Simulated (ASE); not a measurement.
System: Ba, space group Im-3m (No. 229).

Starting cell:
```
Ba
1.0
    -2.50650    2.50650    2.50650
     2.50650   -2.50650    2.50650
     2.50650    2.50650   -2.50650
Ba
1
Direct
  0.00000 0.00000 0.00000
```

Computed with ASE ASE 3.29.0: interatomic potential or force field; energies at scaled volumes of the given cell, shape and fractions fixed unless a setting frees them, counted from the fit's minimum, third-order Birch-Murnaghan fit.

- method: Morse
- potentials: Morse

What does the calculation give for the energy against volume? The volume takes the values 59.21, 60.47, 61.73, 62.99, 64.25, 65.51, 66.77 Å³/atom.

A third-order Birch–Murnaghan fit gives V0 = 64.54 Å³/atom, B0 = 129 GPa. The energy is 222 meV/atom at volume 59.21 Å³/atom and 28 meV/atom at 66.77 Å³/atom; the lowest computed point is at volume 64.25 Å³/atom (1 meV/atom).

| volume (Å³/atom) | energy (meV/atom) |
| --- | --- |
| 59.21 | 222 |
| 60.47 | 122 |
| 61.73 | 55 |
| 62.99 | 16 |
| 64.25 | 1 |
| 65.51 | 6 |
| 66.77 | 28 |

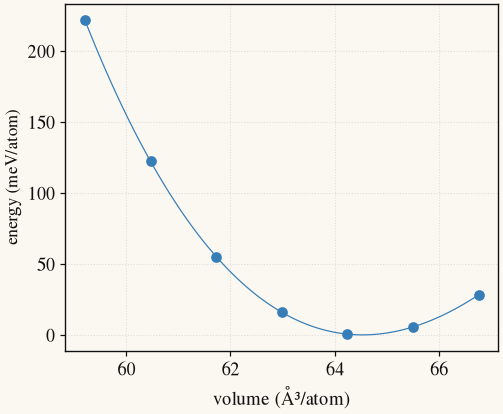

Keep in mind: pair parameters drawn not fitted.

Time and hardware: the ASE run behind this took 0.63 s of wall time on one thread of Arm Neoverse V2. The host was shared with other jobs.
